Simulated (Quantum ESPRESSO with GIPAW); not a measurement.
# MgF₂: ¹⁹F shift tensor and powder pattern

Sellaite (MgF₂), tetragonal, space group P4₂/mnm (No. 136). Shieldings were computed by the GIPAW method with PBE in Quantum ESPRESSO, with the atoms as given. A straight line, fitted to 6 measured shifts of other solids with a scatter of 6.5 ppm, turns shielding into shift; the zero is CFCl₃. The plot shows what the F site would give in a powder that doesn't spin, from the shielding tensor alone; couplings to other nuclei are left out, and 0.45 ppm of broadening is added. The tensor is scaled by the slope of the line, as the shift is.

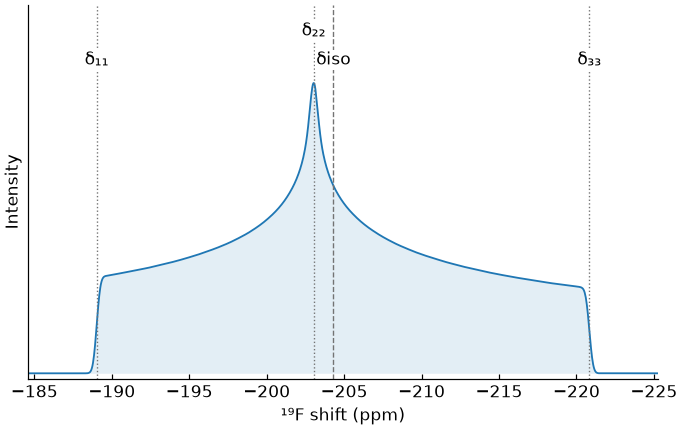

## Exercises

1. At which shifts do the tensor's principal values lie?
2. Where would the line stand under fast magic-angle spinning?
3. How large is the span?

## Answers

1. −189.0, −203.0 and −220.8 ppm: the two ends and the peak between them.
2. At their mean, −204.3 ppm.
3. 31.8 ppm.

Each F atom has three Mg at 1.98 to 2.00 Å.

Measured cost of this study's runs, whether or not they are used above (PBE, MgF2, 6 atoms, k-mesh 4×4×6, cutoff 65 Ry), all on 4 MPI ranks of Arm Neoverse V2, shared host:

| program | run | wall time |
| --- | --- | --- |
| Quantum ESPRESSO's pw.x | SCF | 6.5 s |
| Quantum ESPRESSO's gipaw.x | NMR shieldings | 84 s |

Each time is that of one step. Some steps read the files of earlier runs, which need not all be listed here.

[This study's Quantum ESPRESSO runs used a patched development version (8.0dev).]
